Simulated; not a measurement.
# Which axis? Three views of La

La, tetragonal, space group I4/mmm (No. 139), with a = 6.065 Å and c = 7.314 Å. The picture shows the structure after relaxing cell and atoms with PBEsol.

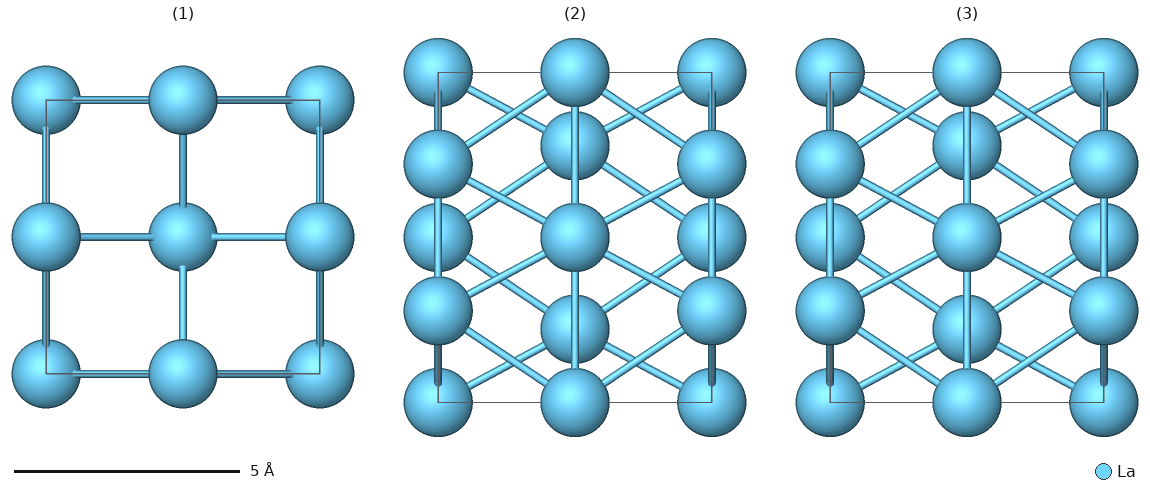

**Which panel looks down c?** Panel (1). Down c the outline of a tetragonal cell is a square, 6.06 Å on a side. The other two show rectangles of 6.06 by 7.31 Å.

Atoms that lie behind one another merge in such a view: the 22 balls drawn show at 15 places down a, 15 places down b and 9 places down c.

Whether La takes this structure at room conditions isn't tested here.

The underlying crystal structure is not the ambient form of La, or its cell was measured under non-ambient conditions.

Measured cost: 44 s on 4 threads of Arm Neoverse V2, shared host (cell relaxation, PBEsol, La, 4 atoms, k-mesh 10×10×10, cutoff 420 eV).
